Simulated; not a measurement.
# Formation energy and levels of the hydrogen interstitial H_i (antibonding, by C) in CaC2 (C2/m)

Wanted: the transition levels of a hydrogen interstitial in CaC2 (C2/m), from a cell of 54 host atoms with 1 H put in.

Program: an electronic-structure code. Level of theory: place-levels on LDA runs: charge-transition levels and formation energies with image-charge correction and potential alignment at the atomic sites. Results are calculated unless marked as measured.

## Step 1: The structure

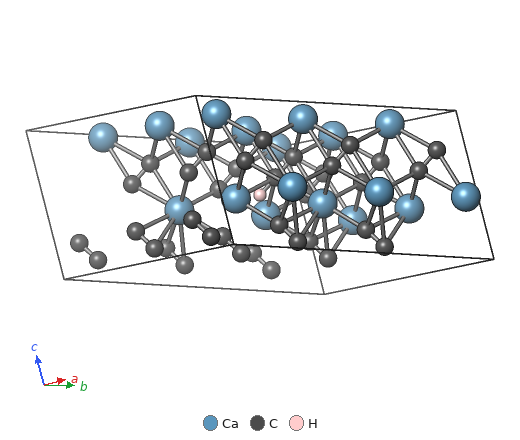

Start, viewed from a free direction; calcium blue, carbon dark grey, hydrogen pink.

The cell holds 55 atoms: 18 Ca, 36 C and 1 H. Cell: a = 11.835 Å, b = 11.835 Å, c = 7.271 Å, α = 104.8°, β = 104.8°, γ = 56.2°. It derives from CaC2 (space group C2/m). Nearest the centre at fractional (0.260, 0.594, 0.323): H55 at 0.00 Å, C10 at 1.06 Å, Ca26 at 1.98 Å, Ca14 at 1.98 Å, C33 at 2.31 Å, C11 at 2.53 Å, C12 at 2.78 Å, Ca7 at 3.09 Å.

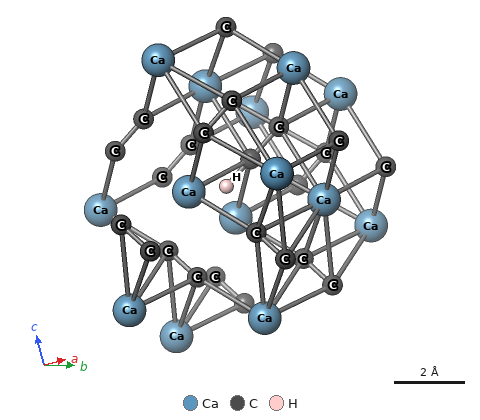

The atoms within 5 Å of the centre.

Known beforehand: the electronic dielectric constant, principal values (3.83, 4.34, 4.51), and the static one, principal values (8.25, 8.77, 9.77), computed on the host (DFPT, LDA).

The cell's shortest repeat is 7.3 Å.

## Step 2: What was run first

A transition level is the Fermi level at which two charge states cost the same, so each charge needs its own total energy, at its own relaxed structure.

Random displacements of about 0.05 Å break the site symmetry at the start, so that the relaxation can reach a distorted minimum if there is one. Forces are taken at the zone centre alone. The cell holds 1 electron more than the neutral one, with a uniform background that keeps it neutral on the whole.

One of the inputs; charge, spin and start change from state to state.

qm1.relax/input.yaml reads:

```yaml
crystal:
  lattice:
    - [10.4386813, -5.5776752, -0.0036151]
    - [10.4386813, 5.5776752, -0.0036151]
    - [-2.10656508, 0.0, 6.95953567]
  atoms:
    - { symbol: Ca, position: [0.26719191, 0.26719191, 0.75337493] }
    - { symbol: Ca, position: [0.06614142, 0.06614142, 0.24662507] }
[... 1 atom line left out ...]
    - { symbol: C, position: [0.30639288, 0.30639288, 0.43411119] }
[... 2 atom lines left out ...]
    - { symbol: Ca, position: [0.26719191, 0.60052524, 0.75337493] }
    - { symbol: Ca, position: [0.06614142, 0.39947476, 0.24662507] }
[... 1 atom line left out ...]
    - { symbol: C, position: [0.30639288, 0.63972622, 0.43411119] }
    - { symbol: C, position: [0.15021787, 0.4835512, 0.05942568] }
    - { symbol: C, position: [0.18311546, 0.5164488, 0.94057432] }
[... 1 atom line left out ...]
    - { symbol: Ca, position: [0.06614142, 0.73280809, 0.24662507] }
    - { symbol: C, position: [0.02694045, 0.69360712, 0.56588881] }
[... 1 atom line left out ...]
    - { symbol: C, position: [0.15021787, 0.81688454, 0.05942568] }
    - { symbol: C, position: [0.18311546, 0.84978213, 0.94057432] }
[... 3 atom lines left out ...]
    - { symbol: C, position: [0.63972622, 0.30639288, 0.43411119] }
[... 3 atom lines left out ...]
    - { symbol: Ca, position: [0.39947476, 0.39947476, 0.24662507] }
    - { symbol: C, position: [0.36027378, 0.36027378, 0.56588881] }
[... 1 atom line left out ...]
    - { symbol: C, position: [0.4835512, 0.4835512, 0.05942568] }
    - { symbol: C, position: [0.5164488, 0.5164488, 0.94057432] }
[... 1 atom line left out ...]
    - { symbol: Ca, position: [0.39947476, 0.73280809, 0.24662507] }
    - { symbol: C, position: [0.36027378, 0.69360712, 0.56588881] }
[... 12 atom lines left out ...]
    - { symbol: C, position: [0.97305955, 0.63972622, 0.43411119] }
[... 5 atom lines left out ...]
    - { symbol: C, position: [0.97305955, 0.97305955, 0.43411119] }
[... 2 atom lines left out ...]
    - { symbol: H, position: [0.260479, 0.593812, 0.322585] }
  host:
    repeats: [3, 3, 1]
    atoms:
      - { symbol: Ca, position: [0.80157573, 0.80157573, 0.75337493] }
      - { symbol: Ca, position: [0.19842427, 0.19842427, 0.24662507] }
      - { symbol: C, position: [0.08082135, 0.08082135, 0.56588881] }
      - { symbol: C, position: [0.91917865, 0.91917865, 0.43411119] }
      - { symbol: C, position: [0.45065361, 0.45065361, 0.05942568] }
      - { symbol: C, position: [0.54934639, 0.54934639, 0.94057432] }
total_charge: -1
basis:
  ecutwfc: 420
  xc_grid: 2
hamiltonian:
  xc: lda
kpoints:
  mp_grid: { grid: [1, 1, 1] }
scf:
  occupations: { method: fixed }
  max_iter: 80
output:
  forces: true
  charged_corrections:
    epsilon: [[4.48, 0.0, -0.06], [0.0, 3.83, 0.0], [-0.06, 0.0, 4.37]]
    static_epsilon: [[8.66, 0.0, 0.68], [0.0, 8.77, 0.0], [0.68, 0.0, 9.36]]
    defect_position: [0.260479, 0.593812, 0.322585]
relax:
  f_tol: 0.02
  max_steps: 80
  random_displacement: { amplitude: 0.05, seed: 8257 }
checkpoint:
  write: "../qm1.relax.run"
  compress: false
  write_wavefunctions: true
  write_every: 100000
```

Started as:

```bash
> dft run input.yaml --threads 4 --pin off --max-ram 6594MiB --backend cpu --events-out ev --progress --plain --runs-dir out
```

The relaxed structure is kept and the sampling changed to a 2×2×2 shifted mesh.

The run of this state that the levels use, under LDA:

qm1.point/input.yaml reads:

```yaml
crystal:
  checkpoint: "../qm1.relax.run"
  host: checkpoint
total_charge: -1
basis:
  ecutwfc: 420
  xc_grid: 2
hamiltonian:
  xc: lda
kpoints:
  mp_grid: { grid: [2, 2, 2], shift: [0.5, 0.5, 0.5] }
scf:
  occupations: { method: fermi_dirac, width: 0.01 }
  max_iter: 80
output:
  forces: true
  eigenvalues: true
  charged_corrections:
    epsilon: [[4.48, 0.0, -0.06], [0.0, 3.83, 0.0], [-0.06, 0.0, 4.37]]
    static_epsilon: [[8.66, 0.0, 0.68], [0.0, 8.77, 0.0], [0.68, 0.0, 9.36]]
    defect_position: [0.260479, 0.593812, 0.322585]
  eigenstates: { localisation: true }
  populations: true
  band_densities: [{ bands: [v1, v1] }, { bands: [c1, c1] }]
  write_density: true
  write_potential: true
  volumetric_format: npy
checkpoint:
  write: "../qm1.point.run"
  compress: false
  write_wavefunctions: false
  write_every: 100000
```

Relaxations under LDA at the zone centre alone; times on 4 threads of Arm Neoverse V2, shared host:

| charge | moment (μB) | occupations | outcome | steps | largest displacement against the far atoms (Å) | time |
| --- | --- | --- | --- | --- | --- | --- |
| −1 | 0 | fixed | converged | 17 | 0.89 | 48 s |
| 0 | 1 | fixed | converged | 14 | 0.93 | 81 s |
| +1 | 0 | fixed | converged | 10 | 0.69 | 27 s |

Single points under LDA at a 2×2×2 shifted mesh; times on 4 threads of Arm Neoverse V2, shared host:

| charge | moment (μB) | occupations | outcome | time |
| --- | --- | --- | --- | --- |
| −1 | 0 | fermi-dirac | converged | 47 s |
| 0 | 1 | fermi-dirac | converged | 1.9 min |
| +1 | 0 | fermi-dirac | converged | 48 s |

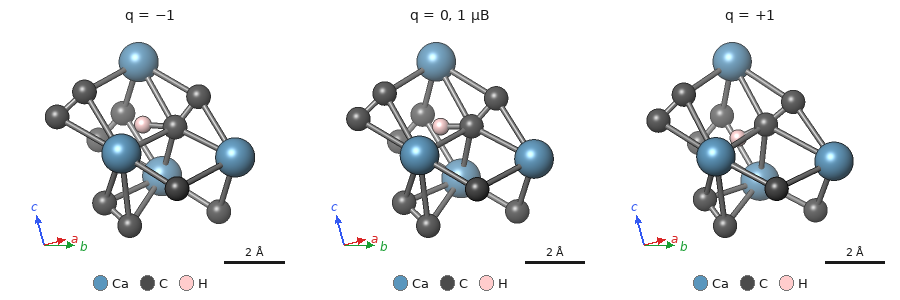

The structures near the centre after relaxation with LDA, by charge.

Distances (Å) from H55 to the nearest atoms after relaxation with LDA:

| charge | moment (μB) | 1. | 2. | 3. | 4. | 5. | 6. |
| --- | --- | --- | --- | --- | --- | --- | --- |
| −1 | 0 | C 1.18 | C 2.17 | Ca 2.19 | Ca 2.34 | Ca 2.34 | C 2.44 |
| 0 | 1 | C 1.14 | C 2.20 | Ca 2.29 | Ca 2.40 | Ca 2.40 | C 2.41 |
| +1 | 0 | C 1.10 | C 2.32 | Ca 2.34 | Ca 2.34 | C 2.40 | C 2.55 |

## Step 3: Levels against the band edges, LDA

A charged cell interacts with its images and the background, and its potential has another zero than the host's. place-levels removes the first by a point-charge model, screened by the static dielectric constant since the ions have relaxed around the charge, and the second by comparing potentials at atoms far from the defect.

The host is a run of the defect-free crystal in the same cutoffs, grids and k-points, so that basis and sampling errors cancel in part in the differences. Chemical potentials are energies per atom of H (H2 molecule), run with the same functional and cutoff.

levels.point.yaml reads:

```yaml
host:
  run: host.point.run
states: [qm1.point.run, q0_M1.point.run, qp1.point.run]
geometry_from:
  qm1.point.run: qm1.relax.run
  q0_M1.point.run: q0_M1.relax.run
  qp1.point.run: qp1.relax.run
  host.point.run: host.relax.run
chemical_potentials:
  H:
    energy: -15.478237
    dataset: "<sha256 of the dataset>"
```

Started as:

```bash
> dft place-levels levels.point.yaml -- --threads 4 --pin off --max-ram 6594MiB
```

Numbers of over 12 decimals in the logs are rounded to 6 here.

The program printed:

```text
[... repeated set-up lines and file paths are left out, and long positions are rounded to six places ...]
(+1/0) 2.165 eV above the valence edge, in the conduction band; not on the lower envelope
(0/-1) 2.158 eV above the valence edge (+2.455 eV without the band-filling correction), in the conduction band; not on the lower envelope
(+1/-1) 2.161 eV above the valence edge (+2.310 eV without the band-filling correction), in the conduction band: charges between them are lowest nowhere
formation energy of charge +1: -1.555 eV with the Fermi level at the valence edge
formation energy of charge 0: +0.610 eV with the Fermi level at the valence edge
formation energy of charge -1: +2.768 eV with the Fermi level at the valence edge
  edges by lda of host.levels_from (<dir>), its mesh sampled to repeats of 22.31 Å (the valence edge +0.024 eV and the conduction edge -0.499 eV from those of the host's own run), gap 1.929 eV; the host is sampled to repeats of 22.31 Å
  the defect's cells are sampled to repeats of 22.31 Å, like sampling
  charge +1: -40672.0351 eV with its correction of +0.244 eV, at epsilon [[8.66, 0, 0.68], [0, 8.77, 0], [0.68, 0, 9.36]], aligned at sites: +0.0070 eV, mean over 40 atomic sites at or beyond 3.64 Å from the defect at [0.2605, 0.5938, 0.3226], with +0.000000 [...]
  charge 0: +0.000 eV for its dipole among its images, +0.000 omitted
  charge -1: -40658.0466 eV with its correction of +0.118 eV, at epsilon [[8.66, 0, 0.68], [0, 8.77, 0], [0.68, 0, 9.36]], aligned at sites: +0.1193 eV, mean over 40 atomic sites at or beyond 3.64 Å from the defect at [0.2605, 0.5938, 0.3226], with +0.023100 [...]
  of states[2] (qp1.point.run): how wide its charge is, is not read beside other atoms or cores, and a band state would take no correction. [...]
  of states[1] (q0_M1.point.run): its displacements don't fall off away from the defect: farther atoms stand 0.02 Å off the host's places. [...]
  of states[0] (qm1.point.run): how wide its charge is, is not read beside other atoms or cores, and a band state would take no correction. [...]
Finding the band edges on the unit cell
scf.lower_state_search is light: the run mostly follows only what its SCF or, in some runs, a test of equal spin channels shows. [...]
Engine: dft, aarch64-unknown-linux-gnu
Pseudopotentials: kind: paw
Pseudopotential: Ca, paw, valence charge 10, recommended cutoff 420 eV (normal), Ca.paw, content sha256 <sha256 of the dataset>
Pseudopotential: C, paw, valence charge 4, recommended cutoff 420 eV (normal), C.paw, content sha256 <sha256 of the dataset>
Functional definition: SPW92
  name "SPW92"
  cite "Dirac, Proc. Camb. Phil. Soc. 26, 376 (1930) doi:10.1017/S0305004100016108"
  cite "Slater, Phys. Rev. 81, 385 (1951) doi:10.1103/PhysRev.81.385"
  cite "Perdew & Wang, Phys. Rev. B 45, 13244 (1992) doi:10.1103/PhysRevB.45.13244"
  exchange = slater_x
  correlation = pw_c
Crystal: 6 atoms, lattice volume = 90.037 Å³
Basis set: ecut = 420 eV, 1771 PW (Γ), exchange–correlation on 54×54×100 points (8 copies of the dense FFT grid, shifted against one another)
Bands: 24, of which v1, the nominal top of the filled ones, is band 18 counted from 1 (17 counted from 0)
Symmetry: 4 space group operations
Space group: C2/m (ITA 12), of the structure as read, at distance tolerance 4.5e-5 Å
k-points: 21 of 72
Non-local potential: Ca, projectors of the file, l = 0: 3, l = 1: 2, l = 2: 2
Non-local potential: C, projectors of the file, l = 0: 2, l = 1: 2, l = 2: 1
PAW form: soft (Blöchl's): semilocal exchange-correlation on the pseudo side does not see the compensation charge
PAW frozen core: Ca, regenerated for the run's functional, and the local potential with it (the file was generated under x = pbe(κ = 0.804, μ = 0.219515), c = pbe(β = 0.066725))
PAW frozen core: C, regenerated for the run's functional, and the local potential with it (the file was generated under x = pbe(κ = 0.804, μ = 0.219515), c = pbe(β = 0.066725))
PAW one-centre angular grid: Ca, 110 points (default); XC on 64 Gauss nodes
PAW one-centre angular grid: C, 110 points (default); XC on 64 Gauss nodes
Initial density: superposition of atomic densities (neutral atoms: chi_scale 0, normalization atom), corrected by the library's trained network
Initial wavefunctions: pseudopotential atomic-orbital guess
Functional: x = slater, c = lda
SCF iter   1: F=—  HF=-4516.718670 eV  |F-HF|=—  |Δ(HF+E_count)|=         —  Δρ=7.23e-3  dr2=4.68e-2  ethr=1.77e-3  ⟨swp⟩=9.3  Hψ=2994  notcnv=0
all-band conjugate gradients solve this SCF's bands
preconditioner: auto → Resta (q_TF=auto, 2.342 Å⁻¹)  ε∞=3.3  [insulator: Δε(μ)=2.382 eV  Ē_g=14.690 eV  σ=0.010 eV  W_gap=1.00  n_scr=24 (ndim 8)  ℏωp=22.1 eV  f_vac=0.000  D(μ)=0.00/eV (n_scr^D=0)  ε∞_Penn≈3.3]
SCF iter   2: F=—  HF=-4516.704777 eV  |F-HF|=—  |Δ(HF+E_count)|=   1.39e-2  Δρ=3.57e-3  dr2=9.07e-3  ethr=1.30e-4  ⟨swp⟩=2.0  Hψ=904  notcnv=0  defer=35
SCF iter   3: F=—  HF=-4516.702008 eV  |F-HF|=—  |Δ(HF+E_count)|=   2.77e-3  Δρ=6.54e-4  dr2=2.70e-4  ethr=2.52e-5  ⟨swp⟩=2.0  Hψ=728  notcnv=0  defer=35
SCF iter   4: F=—  HF=-4516.701989 eV  |F-HF|=—  |Δ(HF+E_count)|=   1.86e-5  Δρ=9.94e-5  dr2=1.12e-5  ethr=7.51e-7  ⟨swp⟩=2.5  Hψ=812  notcnv=0  defer=35
SCF iter   5: F=—  HF=-4516.701990 eV  |F-HF|=—  |Δ(HF+E_count)|=   8.90e-7  Δρ=3.89e-5  dr2=1.88e-6  ethr=3.11e-8  ⟨swp⟩=2.0  Hψ=658  notcnv=0  defer=35
SCF iter   6: F=-4516.701990 eV  HF=-4516.701990 eV  |F-HF|=5.18e-9  |Δ(HF+E_count)|=   2.31e-7  Δρ=9.37e-6  dr2=9.51e-8  ethr=2.78e-10  ⟨swp⟩=7.2  Hψ=2012  notcnv=0
SCF 1 converged in 6 iterations: F = -4516.701990 eV  dr2 = 9.51e-8
  greatest PAW one-centre occupation: 0.996 electrons in one spin orbital (limit 2), on the Ca atom at site 1 (counted from 0), in its partial waves of l = 0
NSCF: frozen V_eff on 68 k-points
NSCF: frozen V_eff on 68 k-points
[...]
SCF converged after 6 iterations
Free energy (F): -4516.701990 eV
Harris-Foulkes:  -4516.701990 eV  (|F-HF|=5.18e-9)
Internal energy: -4516.701990 eV  (E = F + TS)
E sigma→0 (E₀):  -4516.701990 eV
Fermi energy:    5.882842 eV
--- Per-component energies (eV) ---
  E_band       = -286.025270
  E_kinetic    = 904.871599
  E_local      = -1874.712633  (includes V_loc(G=0)·N_el)
  E_nonlocal   = 250.902998
  E_hartree    = 583.469046
  E_xc         = -458.879889
  E_vxc        = -574.059863  (∫ρ·V_xc dr)
  E_paw        = -1998.066493  (= ΣΔE_a)
  E_vpaw       = -159.967212  (= ΣTr[D̂ρ^β])
  E_aug_tail   = 0.000023  (compensation charges beyond the density's cutoff)
  E_ewald      = -1925.104302
  E_core_change = 0.817662  (= ΣΔE_core)
  E_smearing   = -0.000000  (= −TS)
  E_closure    = -0.000000  (closes the sum)
  Σ components = -4516.701990   (vs F -4516.701990, Δ=0.00e0)
  [band-id]    e_kinetic+e_local+e_nonlocal+2·e_hartree+e_vxc+e_vpaw+e_augmentation_tail = -286.026995   (vs E_band -286.025270, Δ=-1.72e-3)
--- Band table (eV; the first three rows and the last of 21) ---
  k-point 0: bands = ["-33.0303", "-33.0241", "-14.4679", "-14.3661", [... 16 left out ...] "9.1861", "9.6667", "10.1778", "10.8866"]
  k-point 1: bands = ["-33.0317", "-33.0227", "-14.4947", "-14.3313", [... 16 left out ...] "9.1742", "9.7435", "10.0042", "11.0676"]
  [... further k-points left out ...]
  band table: 24 of 24 bands, residual norms ≤ 1.0e-3 eV; checked for missing levels (by up to 4 random probe vectors, on a GPU possibly others besides, in at most 1 round, or by a solve in the whole basis): settled at every k-point
Analysis tables were printed to stdout; those that stand in <dir> are files there too
```

Elapsed: 5.5 s, on 4 threads of Arm Neoverse V2, shared host.

Reading the cycles: dr2 is the Hartree energy of the density residual (eV), the measure of convergence; HF is the Harris–Foulkes estimate of the energy, which meets the free energy F at convergence.

[end of part 1 of 2]

[Logs are printed without paths, hosts, clocks, repeated set-up lines and the standing remarks that a program may print on its own settings, such as how far it seeks lower states.]

[Hosts, paths, dates, database ids (printed as entryN), source tags and the programs' standing remarks are cut or masked in the printed files.]

[Where a table of states has a column of steps, it counts the stored structures, which are thinned; the runs took as many ionic steps or more.]

[A defect's name tells the site on which it was built; relaxed atoms can leave that site.]

[For some hosts the program warned that the k-mesh of the response run may be too coarse for force constants and the static dielectric constant; such warnings are not shown here.]
